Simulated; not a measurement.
Run report: Si2NH6Cl3, geometry relaxation

Si2NH6Cl3, computed with RKS PBE0-D4/def2-SVP.

The input holds or restrains some coordinates. Figures and captions count atoms from 1; the log counts them from 0 in places.

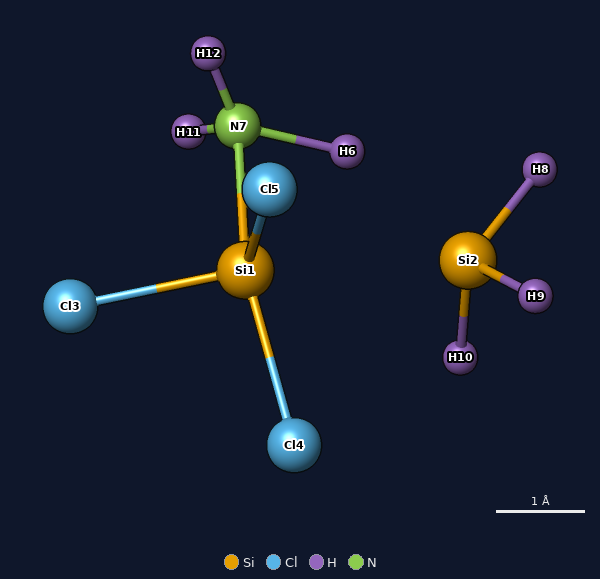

**Figure 1.** The structure as given in the input (ball-and-stick view, seen at a tilt; atoms are numbered from 1 in the order of the input). Bond lengths as drawn: Cl–Si 2.04 to 2.12 Å, H–N 1.02 to 1.30 Å, H–Si 1.46 to 1.48 Å and N–Si 1.93 Å.

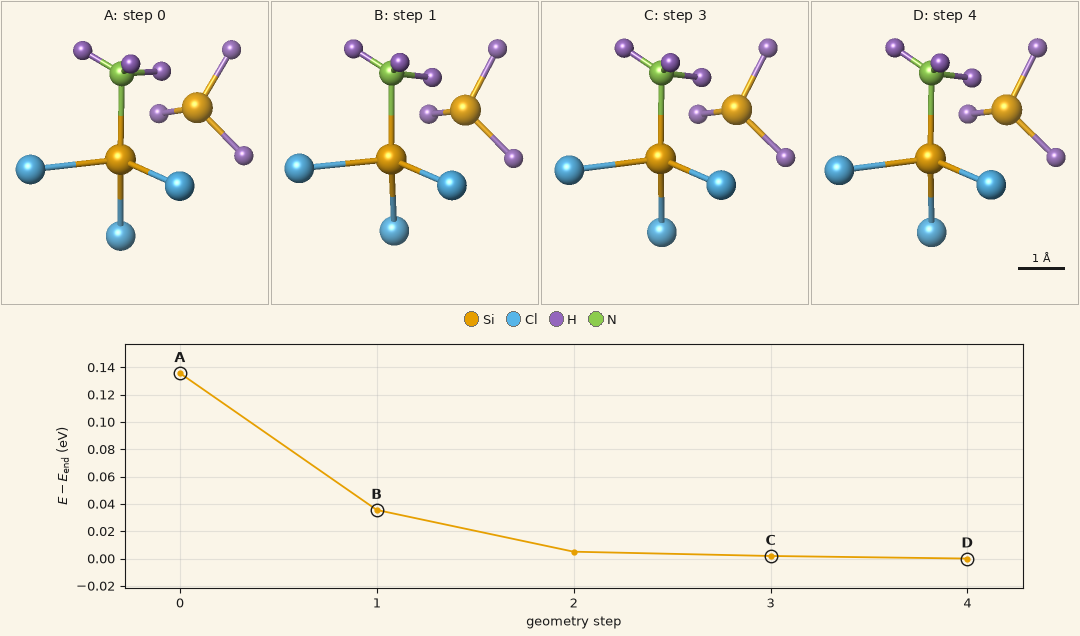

**Figure 2.** Frames of the restrained relaxation (ball-and-stick view, seen at a tilt) above the curves, on which the letters mark them (the first geometry is step 0 here and step 1 in the log).

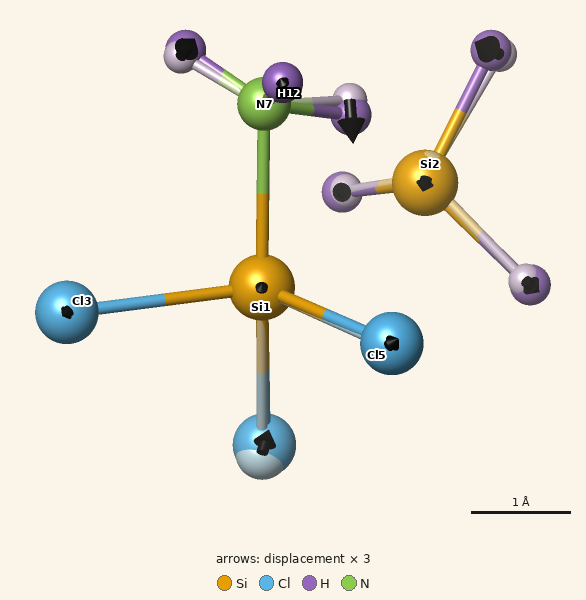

**Figure 3.** Start (faint) and end (solid) with the displacements as black arrows, magnified 3 times (ball-and-stick view, seen at a tilt). The two geometries are laid on each other by the best rigid fit. H6 moves most after the best rigid fit: 0.15 Å. By element the largest moves are H 0.15 Å, Cl 0.09 Å, Si 0.05 Å, N 0.03 Å. Distances before and after: Si2–H10 1.461 → 1.495 Å, Si2–H9 1.458 → 1.493 Å, Si2–H8 1.476 → 1.509 Å, Si1–Cl3 2.064 → 2.091 Å. Among the angles that change: Si1–N7–H6 81.9° → 74.9°, H11–N7–H12 105.8° → 110.1°, Cl4–Si1–N7 157.0° → 154.4°. The energy falls by 0.136 eV in 4 geometry steps. Largest force component: 0.66 eV/Å at the start, 0.024 eV/Å at the end. (Atoms are counted from 1 in the order of the input.)

These pictures come from the run below.

Input:
```yaml
crystal:
  periodic: [false, false, false]
  atoms:
    - {symbol: Si, position_ang: [-0.933000, 0.413900, -0.617400]}
    - {symbol: Si, position_ang: [0.415300, -1.216200, 1.240500]}
    - {symbol: Cl, position_ang: [-1.317200, 0.707600, -2.624400]}
    - {symbol: Cl, position_ang: [-2.519900, -0.947900, -0.298500]}
    - {symbol: Cl, position_ang: [-1.513100, 2.024600, 0.485100]}
    - {symbol: H, position_ang: [1.068600, 0.172200, 0.195600]}
    - {symbol: N, position_ang: [0.900300, 0.999500, -0.797400]}
    - {symbol: H, position_ang: [1.731900, -1.202800, 1.907800]}
    - {symbol: H, position_ang: [-0.561800, -1.101500, 2.316500]}
    - {symbol: H, position_ang: [0.300400, -2.524700, 0.601700]}
    - {symbol: H, position_ang: [1.360300, 0.667300, -1.642600]}
    - {symbol: H, position_ang: [1.068200, 2.008000, -0.766900]}
basis:
  gaussian: {orbitals: def2-SVP}
hamiltonian: {xc: pbe0, dispersion: d4}
relax: {f_tol: 0.04, max_steps: 150, escape_saddle: false, constraints: [{distance: [0, 6]}, {distance: [1, 5]}, {distance: [0, 1]}, {distance: [5, 6]}]}
```

Command:
```bash
dft run in.yaml --threads 4 --pin off --events-out ev --progress --plain --max-ram 66560MiB --backend cpu
```

Log:
```
Functional definition: PBE0
  name "PBE0"
  cite "Adamo & Barone, J. Chem. Phys. 110, 6158 (1999) doi:10.1063/1.478522"
  cite "Perdew, Burke & Ernzerhof, Phys. Rev. Lett. 77, 3865 (1996) doi:10.1103/PhysRevLett.77.3865"
  parent pbe
  parameter a = 0.25
  parameter kappa = 0.804
  parameter beta = 0.06672455060314922
  exchange = (1 - a)*pbe_x(kappa = kappa, mu = beta*pi^2/3) + a*exact_x
  correlation = pbe_c(beta = beta)
1358 factors; integrals over basis functions are off by at most 3.6e-4 eV
mean field evaluation 1: about -54870.0058 eV, gradient 4.4e1 eV
mean field evaluation 2: about -54864.1532 eV, gradient 6.6e1 eV
mean field evaluation 4: about -54874.2060 eV, gradient 2.2e0 eV
mean field evaluation 8: about -54874.2320 eV, gradient 5.6e-2 eV
mean field -54874.23200937 eV, -2016.5908312538 hartree, gradient 4.4e-5 eV, S^2 0.000000; 0 other end points of the search recorded, 0 dependent functions left out
the calculation of the forces begins
reference -54874.23203752 eV, -2016.5908322884 hartree; 46, 46 occupied and 88, 88 virtual orbitals, 1358 factors
relax step   1: F+E_penalty+E_count = -54874.62365281 eV  Δ(F+E_penalty+E_count) = +0.000e0 eV  max|allowed force component| = 6.562e-1 eV/Å  Δτ_max = 0.0000 Å  (27 SCF iters, accepted)
  distance Si 0 - N 6 held at 1.932955 Å   reaction = -4.6977e-2 eV/Å
  distance Si 1 - H 5 held at 1.856414 Å   reaction = -6.2102e-1 eV/Å
  distance Si 0 - Si 1 held at 2.815481 Å   reaction = +9.6897e-1 eV/Å
  distance H 5 - N 6 held at 1.303380 Å   reaction = +1.6181e0 eV/Å
these checks for a lower state are left out or cut short: starts, cluster_reference, orbital_swaps, neighbouring_geometries, increment
1358 factors; integrals over basis functions are off by at most 4.1e-4 eV
mean field evaluation 16: about -54874.1625 eV, gradient 8.2e0 eV
mean field -54874.33290955 eV, -2016.5945392671 hartree, gradient 8.5e-6 eV, S^2 0.000000; 0 other end points of the search recorded, 0 dependent functions left out
the calculation of the forces begins
reference -54874.33293767 eV, -2016.5945403005 hartree; 46, 46 occupied and 88, 88 virtual orbitals, 1358 factors
relax step   2: F+E_penalty+E_count = -54874.72379278 eV  Δ(F+E_penalty+E_count) = -1.001e-1 eV  max|allowed force component| = 2.467e-1 eV/Å  Δτ_max = 0.1603 Å  (31 SCF iters, accepted)
  distance Si 0 - N 6 held at 1.932955 Å   reaction = +1.8698e-1 eV/Å
  distance Si 1 - H 5 held at 1.856414 Å   reaction = -5.4231e-1 eV/Å
  distance Si 0 - Si 1 held at 2.815481 Å   reaction = +6.4756e-1 eV/Å
  distance H 5 - N 6 held at 1.303380 Å   reaction = +1.1038e0 eV/Å
these checks for a lower state are left out or cut short: starts, cluster_reference, orbital_swaps, neighbouring_geometries, increment
1358 factors; integrals over basis functions are off by at most 4.1e-4 eV
mean field -54874.36355892 eV, -2016.5956656108 hartree, gradient 7.8e-5 eV, S^2 0.000000; 0 other end points of the search recorded, 0 dependent functions left out
the calculation of the forces begins
reference -54874.36358695 eV, -2016.5956666410 hartree; 46, 46 occupied and 88, 88 virtual orbitals, 1358 factors
relax step   3: F+E_penalty+E_count = -54874.75435568 eV  Δ(F+E_penalty+E_count) = -3.056e-2 eV  max|allowed force component| = 1.162e-1 eV/Å  Δτ_max = 0.0636 Å  (27 SCF iters, accepted)
  distance Si 0 - N 6 held at 1.932955 Å   reaction = +1.6191e-1 eV/Å
  distance Si 1 - H 5 held at 1.856414 Å   reaction = -5.6361e-1 eV/Å
  distance Si 0 - Si 1 held at 2.815481 Å   reaction = +5.7000e-1 eV/Å
  distance H 5 - N 6 held at 1.303380 Å   reaction = +1.2013e0 eV/Å
these checks for a lower state are left out or cut short: starts, cluster_reference, orbital_swaps, neighbouring_geometries, increment
1358 factors; integrals over basis functions are off by at most 4.1e-4 eV
mean field evaluation 32: about -54874.3666 eV, gradient 7.3e-5 eV
mean field -54874.36658198 eV, -2016.5957767063 hartree, gradient 7.3e-5 eV, S^2 0.000000; 0 other end points of the search recorded, 0 dependent functions left out
the calculation of the forces begins
reference -54874.36660999 eV, -2016.5957777354 hartree; 46, 46 occupied and 88, 88 virtual orbitals, 1358 factors
relax step   4: F+E_penalty+E_count = -54874.75749066 eV  Δ(F+E_penalty+E_count) = -3.135e-3 eV  max|allowed force component| = 6.769e-2 eV/Å  Δτ_max = 0.0190 Å  (27 SCF iters, accepted)
  distance Si 0 - N 6 held at 1.932955 Å   reaction = +2.0521e-1 eV/Å
  distance Si 1 - H 5 held at 1.856414 Å   reaction = -5.2062e-1 eV/Å
  distance Si 0 - Si 1 held at 2.815481 Å   reaction = +5.3722e-1 eV/Å
  distance H 5 - N 6 held at 1.303380 Å   reaction = +1.2586e0 eV/Å
these checks for a lower state are left out or cut short: starts, cluster_reference, orbital_swaps, neighbouring_geometries, increment
1358 factors; integrals over basis functions are off by at most 4.0e-4 eV
mean field -54874.36828632 eV, -2016.5958393397 hartree, gradient 7.4e-5 eV, S^2 0.000000; 0 other end points of the search recorded, 0 dependent functions left out
the calculation of the forces begins
reference -54874.36831431 eV, -2016.5958403682 hartree; 46, 46 occupied and 88, 88 virtual orbitals, 1358 factors
relax step   5: F+E_penalty+E_count = -54874.75937789 eV  Δ(F+E_penalty+E_count) = -1.887e-3 eV  max|allowed force component| = 2.438e-2 eV/Å  Δτ_max = 0.0290 Å  (26 SCF iters, accepted)
  distance Si 0 - N 6 held at 1.932955 Å   reaction = +2.6885e-1 eV/Å
  distance Si 1 - H 5 held at 1.856414 Å   reaction = -4.6263e-1 eV/Å
  distance Si 0 - Si 1 held at 2.815481 Å   reaction = +5.1817e-1 eV/Å
  distance H 5 - N 6 held at 1.303380 Å   reaction = +1.3464e0 eV/Å
1358 factors; integrals over basis functions are off by at most 4.0e-4 eV
mean field -54874.36828632 eV, -2016.5958393397 hartree, gradient 7.4e-5 eV, S^2 0.000000; 1 other end points of the search recorded, 0 dependent functions left out
the calculation of the forces begins
reference -54874.36831431 eV, -2016.5958403682 hartree; 46, 46 occupied and 88, 88 virtual orbitals, 1358 factors
Total energy: -54874.75940588 eV, -2016.6102127181 hartree
Atom 0 at    -0.917700     0.436570    -0.621776 Å, force     0.483167    -0.236937     0.298130 eV/Å
Atom 1 at     0.369561    -1.241972     1.236284 Å, force    -0.388423    -0.053023    -0.093933 eV/Å
Atom 2 at    -1.337908     0.719577    -2.650439 Å, force     0.007805     0.016010     0.003753 eV/Å
Atom 3 at    -2.436506    -0.981569    -0.276822 Å, force     0.004975    -0.011402    -0.000605 eV/Å
Atom 4 at    -1.487612     2.060717     0.512252 Å, force     0.007773     0.012321     0.010922 eV/Å
Atom 5 at     0.918808     0.205819     0.212321 Å, force     0.140295     1.200032    -1.301361 eV/Å
Atom 6 at     0.916826     1.016194    -0.808506 Å, force    -0.256513    -0.942092     1.067716 eV/Å
Atom 7 at     1.760937    -1.108065     1.805234 Å, force    -0.004440     0.006082    -0.002015 eV/Å
Atom 8 at    -0.594796    -1.137674     2.370654 Å, force     0.014103    -0.003701    -0.011501 eV/Å
Atom 9 at     0.292667    -2.588939     0.591385 Å, force     0.005194     0.011819     0.012675 eV/Å
Atom 10 at     1.427691     0.593079    -1.587810 Å, force    -0.009674    -0.008000     0.017395 eV/Å
Atom 11 at     1.088033     2.026263    -0.782777 Å, force    -0.004261     0.008894    -0.001175 eV/Å
Dipole moment:     0.778172     0.309220    -0.208936 e Å
```

Trajectory as extended XYZ (Å, eV, eV/Å), 5 frames, from step=1 to step=5:
```
12
Properties=species:S:1:pos:R:3:forces:R:3 step=1 energy=-54874.62365
Si   -0.9330    0.4139   -0.6174    0.4613  -0.5933   0.6002
Si    0.4153   -1.2162    1.2405   -0.6880  -0.0017  -0.3695
Cl   -1.3172    0.7076   -2.6244   -0.0331   0.0582  -0.5267
Cl   -2.5199   -0.9479   -0.2985    0.3331  -0.0486   0.0938
Cl   -1.5131    2.0246    0.4851   -0.1155   0.4758   0.3506
H     1.0686    0.1722    0.1956   -0.3437   1.5997  -1.6053
N     0.9003    0.9995   -0.7974    0.2628  -0.9547   1.1024
H     1.7319   -1.2028    1.9078    0.6037   0.1630   0.1270
H    -0.5618   -1.1015    2.3165   -0.5062   0.0784   0.4960
H     0.3004   -2.5247    0.6017   -0.0428  -0.6562  -0.2676
H     1.3603    0.6673   -1.6426    0.1437  -0.3378  -0.2021
H     1.0682    2.0080   -0.7669   -0.0753   0.2174   0.2011
12
Properties=species:S:1:pos:R:3:forces:R:3 step=2 energy=-54874.72379
Si   -0.9288    0.4606   -0.6081    0.7019  -0.3996   0.3633
Si    0.3603   -1.2598    1.2100   -0.2437   0.1305   0.0486
Cl   -1.2945    0.7104   -2.6525   -0.2017  -0.0264   0.0903
Cl   -2.3965   -1.0070   -0.2151   -0.1465   0.1893  -0.2193
Cl   -1.4994    2.0952    0.5237    0.0308  -0.1690  -0.1344
H     0.9311    0.2006    0.2162    0.1063   1.1046  -1.3809
N     0.9133    1.0128   -0.8030   -0.0260  -0.4945   0.8560
H     1.7402   -1.1025    1.8025    0.0171  -0.0396   0.0222
H    -0.6198   -1.1336    2.3209   -0.0229  -0.0039   0.1096
H     0.2936   -2.6236    0.6133    0.0062  -0.0260  -0.0991
H     1.4016    0.6205   -1.6191   -0.1382  -0.1081   0.2325
H     1.0989    2.0264   -0.7888   -0.0831  -0.1572   0.1111
12
Properties=species:S:1:pos:R:3:forces:R:3 step=3 energy=-54874.75436
Si   -0.9201    0.4410   -0.6172    0.4903  -0.2883   0.3479
Si    0.3707   -1.2446    1.2319   -0.3496  -0.0587  -0.0505
Cl   -1.3281    0.7031   -2.6500   -0.0175   0.0240   0.0017
Cl   -2.4329   -0.9877   -0.2636    0.0265   0.0609  -0.0261
Cl   -1.4917    2.0700    0.5118   -0.0017  -0.0292  -0.0144
H     0.9397    0.1928    0.2041    0.0873   1.2232  -1.3255
N     0.9153    1.0174   -0.8050   -0.0751  -0.7628   0.8749
H     1.7548   -1.1233    1.8239   -0.0076   0.0145  -0.0236
H    -0.6016   -1.1299    2.3556   -0.0152   0.0021   0.0263
H     0.2886   -2.5951    0.5982    0.0049  -0.0039  -0.0114
H     1.4087    0.6273   -1.6153   -0.0573  -0.0889   0.1162
H     1.0966    2.0290   -0.7744   -0.0850  -0.0928   0.0846
12
Properties=species:S:1:pos:R:3:forces:R:3 step=4 energy=-54874.75749
Si   -0.9180    0.4385   -0.6190    0.4715  -0.2590   0.3149
Si    0.3708   -1.2431    1.2353   -0.3722  -0.0686  -0.0710
Cl   -1.3342    0.7080   -2.6497    0.0048   0.0254  -0.0035
Cl   -2.4358   -0.9832   -0.2710    0.0226   0.0165  -0.0015
Cl   -1.4910    2.0646    0.5114    0.0067  -0.0031   0.0022
H     0.9297    0.1966    0.2051    0.1161   1.2153  -1.2978
N     0.9165    1.0176   -0.8071   -0.1548  -0.8505   0.9531
H     1.7588   -1.1180    1.8171   -0.0159   0.0122  -0.0189
H    -0.5987   -1.1323    2.3642    0.0082  -0.0023  -0.0044
H     0.2897   -2.5916    0.5940    0.0051   0.0141   0.0100
H     1.4182    0.6147   -1.6045   -0.0387  -0.0544   0.0677
H     1.0941    2.0282   -0.7759   -0.0533  -0.0457   0.0491
12
Properties=species:S:1:pos:R:3:forces:R:3 step=5 energy=-54874.75938
Si   -0.9177    0.4366   -0.6218    0.4832  -0.2369   0.2981
Si    0.3696   -1.2420    1.2363   -0.3884  -0.0530  -0.0939
Cl   -1.3379    0.7196   -2.6504    0.0078   0.0160   0.0038
Cl   -2.4365   -0.9816   -0.2768    0.0050  -0.0114  -0.0006
Cl   -1.4876    2.0607    0.5123    0.0078   0.0123   0.0109
H     0.9188    0.2058    0.2123    0.1403   1.2000  -1.3014
N     0.9168    1.0162   -0.8085   -0.2565  -0.9421   1.0677
H     1.7609   -1.1081    1.8052   -0.0044   0.0061  -0.0020
H    -0.5948   -1.1377    2.3707    0.0141  -0.0037  -0.0115
H     0.2927   -2.5889    0.5914    0.0052   0.0118   0.0127
H     1.4277    0.5931   -1.5878   -0.0097  -0.0080   0.0174
H     1.0880    2.0263   -0.7828   -0.0043   0.0089  -0.0012
```

Results in brief:

```csv
quantity,value
outcome,converged under the restraints of the input
total energy,−54874.7594 eV
mean-field energy,−54874.3683 eV
dispersion energy,−0.3911 eV
SCF solution under orbital rotations,stable
"largest force (length of the vector) at the end, held atoms and coordinates included",1.776 eV/Å
dipole moment,4.15 D
hardware,"4 CPU threads, shared host"
wall time,15 s (CPU time 52 s)
peak memory,0.4 GiB
```

Hardware used: 4 threads of AMD EPYC 7R13. The machine was shared, and the program was a development build.
